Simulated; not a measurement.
# BAs: how the Seebeck coefficient falls with doping

BAs in the cubic space group F4̄3m, with a = 4.777 Å. Bands from the unnamed code (r²SCAN and spin–orbit coupling, 18 × 18 × 18 k-points) were interpolated to a fine mesh. Transport follows from them with one relaxation time τ for all states and with bands that stay as they are when carriers are added. The cell is the measured one.

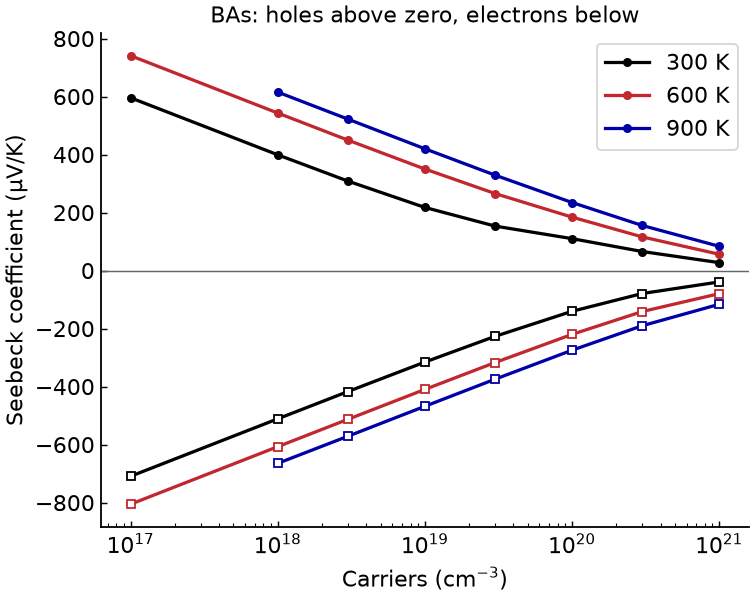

With 10²⁰ carriers per cm³ at 300 K, holes give 111 µV/K and electrons −140 µV/K. The density-of-states masses at 300 K, all valleys counted, are 0.43 m_e for holes and 1.2 m_e for electrons; the heavier side has the larger |S|. Between 10¹⁸ and 10¹⁹ cm⁻³ |S| of electrons falls by 196 µV/K, close to (k_B/e) ln 10 = 198 µV/K, the step per tenfold doping when carriers are few enough for Boltzmann statistics. From 10²⁰ to 10²¹ cm⁻³ |S| of electrons falls by only 101 µV/K; at the heavier doping the Fermi level lies 0.28 eV inside the band. Heating from 300 to 900 K raises |S| at every doping shown. Points at which carriers of both signs conduct are left out, since they hang on the gap, which r²SCAN underestimates as a rule.

Unless a measurement is named, the values are calculated.

Measured cost of this study's runs, whether or not they are used above (BAs, 2 atoms), all on 4 threads of Arm Neoverse V1, shared host:

| program | run | level | k-mesh | cutoff | dense mesh | runs | wall time |
| --- | --- | --- | --- | --- | --- | --- | --- |
| unnamed code | SCF | r2SCAN | 10×10×10 | 500 eV | – | 1 | 1.6 s |
| unnamed code | SCF, dense-mesh levels and bands, from a saved state | r2SCAN | 10×10×10 | 500 eV | 18×18×18 | 1 | 4.2 s |
| unnamed code | SCF and states at listed k-points, from a saved state | r2SCAN | 10×10×10 | 500 eV | – | 3 | 1.6 to 2.8 s each |
| BoltzTraP2 | BoltzTraP2 interpolation and integration | r2SCAN | – | – | 18×18×18 | 1 | 7.1 s |
| unnamed code | SCF and states at listed k-points | r2SCAN | 8×8×8 | 500 eV | – | 4 | 1.5 to 2.2 s each |
| unnamed code | relaxation of atoms and states at listed k-points | r2SCAN | 8×8×8 | 500 eV | – | 2 | 6.9 to 7 s each |
| unnamed code | SCF | r2SCAN, spin-orbit | 10×10×10 | 500 eV | – | 1 | 6.1 s |
| unnamed code | SCF, dense-mesh levels and bands, from a saved state | r2SCAN, spin-orbit | 10×10×10 | 500 eV | 18×18×18 | 1 | 19 s |
| unnamed code | SCF and states at listed k-points, from a saved state | r2SCAN, spin-orbit | 10×10×10 | 500 eV | – | 3 | 6.2 to 12 s each |
